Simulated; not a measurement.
# Lattice vibrations of Na₂S along high-symmetry lines

Na₂S, cubic, space group Fm3̄m (No. 225); a = 6.547 Å. The plot shows phonons computed with PBEsol by density-functional perturbation theory on 3 × 3 × 3 wavevectors. The density of states beside it is slightly smoothed.

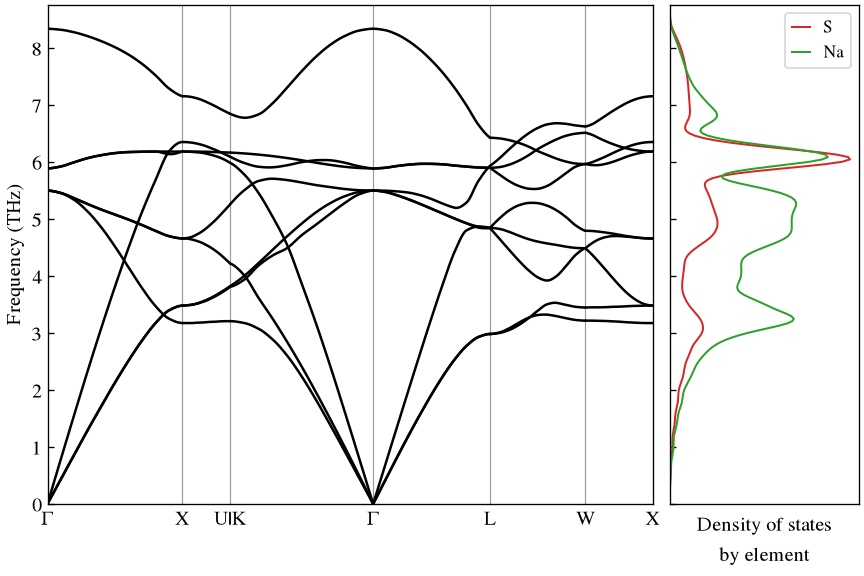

Nine branches are drawn, three for each of the three atoms of the primitive cell. On the lines shown the spectrum ends at 8.34 THz, at Γ. The density of states peaks near 6.09 THz; half of all modes lie below 5.10 THz. The slopes of the acoustic branches next to Γ give speeds of sound towards X of 2.9 km/s for the two transverse waves and 5.2 km/s for the longitudinal one. Along Γ–L, for example, the two lowest branches coincide: they are the transverse acoustic pair, which reaches 2.98 THz at L. The zero-point energy comes to 30.6 meV per atom. Close to Γ the long-range electric field of the longitudinal optical vibrations matters: towards X the highest mode starts at 8.34 THz, while without that field no zone-centre mode would lie above 5.89 THz.

Run time: 97 s on 4 threads of Arm Neoverse V1, shared host (DFPT phonons, PBEsol, Na2S, 3 atoms, k-mesh 9×9×9, cutoff 420 eV, q-mesh 3×3×3).
